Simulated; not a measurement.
# BaF2 (Frankdicksonite, Fm-3m): from the cell to its phonons

The cell of BaF2 (Frankdicksonite, Fm-3m) is at rest. What are its phonons? After the zone centre comes a 4×4×4 q mesh on a 8×8×8 k mesh.

Program: an electronic-structure code. Level of theory: DFT LDA, scalar-relativistic, plane waves, PAW; PAW set soft_1. Results are calculated unless marked as measured.

### Step 1. The starting structure

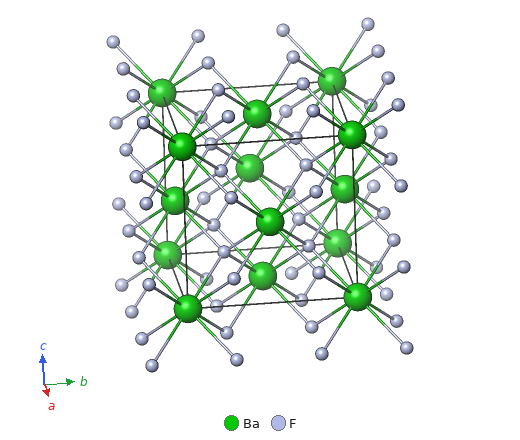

The starting structure, seen slightly off an axis (barium green, fluorine light blue). This picture shows the conventional cell, with its axes. Some periodic images of atoms are drawn too.

### Step 2. Linear response at the zone centre

The cell comes from relaxations at this level that are not shown. The zone centre comes first: it holds the modes that light can see, as far as symmetry allows. The response to a homogeneous field gives the Born charges and the dielectric tensor, and its change with displacement the Raman tensors.

input.yaml

```yaml
crystal:
  lattice:
    - [0.0, 3.0219807682, 3.0219807682]
    - [3.0219807682, 0.0, 3.0219807682]
    - [3.0219807682, 3.0219807682, 0.0]
  atoms:
    - { symbol: Ba, position: [0.0, 0.0, 0.0] }
    - { symbol: F, position: [0.25, 0.25, 0.25] }
    - { symbol: F, position: [0.75, 0.75, 0.75] }
kpoints:
  mp_grid: { grid: [8, 8, 8] }
hamiltonian:
  xc: lda
  pseudopotentials: { kind: paw, paw: { folder: soft_1 }, xc_functional: pbe }
scf:
  occupations: { method: fixed }
output:
  eigenvalues: true
phonons:
  method: dfpt
  dielectric: true
  rigid_motions: translations
  raman: true
```

The run is started by

```sh
dft run input.yaml --threads 4 --pin off --max-ram 10240MiB --backend cpu --events-out ev --progress --plain --runs-dir out
```

Then come: phonons on a q mesh; another isotope. Settings of the main run: cutoff 420 eV, 8×8×8 k-mesh, 4×4×4 q-mesh, fixed occupations, PAW set soft 1.

**Question.** What will these runs give for the highest optical mode at the zone centre and top of the zone-centre spectrum with the field?

At high temperature every mode holds k_B, so the heat capacity tends to 3R = 24.94 J/(mol K) a mole of atoms; it reaches 24.76 at 1000 K. The top quarter of the spectrum is 94 % motion of F, the lightest element. The structure is a minimum as far as tested: no mode is imaginary at the 8 irreducible wavevectors of the 4×4×4 mesh, and the softest away from the acoustic zeros lies at 48 cm⁻¹.

- volume per atom: 18.4 Å³
- gap on the k-mesh: 6.76 eV
- highest optical mode at the zone centre (no LO-TO term): 255 cm⁻¹
- top of the zone-centre spectrum with the field: 353 cm⁻¹
- lowest optical zone-centre mode: 200 cm⁻¹
- mean high-frequency dielectric constant: 2.47
- mean static dielectric constant: 7.69
- largest Born charge (third of the trace): 2.64 e
- lowest mode on the q mesh (acoustic modes at Γ apart): 48.1 cm⁻¹
- highest frequency on the path or at a solved wavevector: 353 cm⁻¹
- heat capacity at 300 K: 23.1 J/(mol atoms K)
- Debye temperature (second moment): 382 K
- imaginary modes on the 4×4×4 q mesh: none

Without the field, the optical modes at Γ span 200 to 255 cm⁻¹. The highest mode in this list at Γ, 255.4 cm⁻¹, is mostly motion of F (100 % of the kinetic energy). With the macroscopic field of the longitudinal modes the top of the zone-centre spectrum lies at 353 cm⁻¹, against 255 cm⁻¹ without it. Lattice motion raises the mean dielectric constant from 2.469 to 7.685. The strongest infrared line is at 200 cm⁻¹. Averaged over orientations, the strongest Raman line at 532 nm and 300 K is at 255 cm⁻¹. The program warns that the interpolation holds no quadrupole term, so branches close to Γ can be off in this crystal. Spin-orbit coupling is left out, which can matter for the heavy elements here. The PAW files were made for PBE and serve the other functionals too. These are harmonic frequencies at zero temperature: anharmonic shifts, linewidths and thermal expansion are left out.

Measured cost of this study's runs, whether or not they are used above (LDA, BaF2, 3 atoms, k-mesh 8×8×8, cutoff 420 eV), all on 4 threads of Intel Xeon Platinum 8488C (Sapphire Rapids), shared host:

| run | q-mesh | wall time |
| --- | --- | --- |
| DFPT phonons and Raman tensors | – | 56 s |
| DFPT phonons | 4×4×4 | 71 s |

[Logs are printed without paths, hosts, clocks, repeated set-up lines and the standing remarks that a program may print on its own settings, such as how far it seeks lower states.]

[Hosts, paths, dates, database ids (printed as entryN), source tags and the programs' standing remarks are cut or masked in the printed files.]
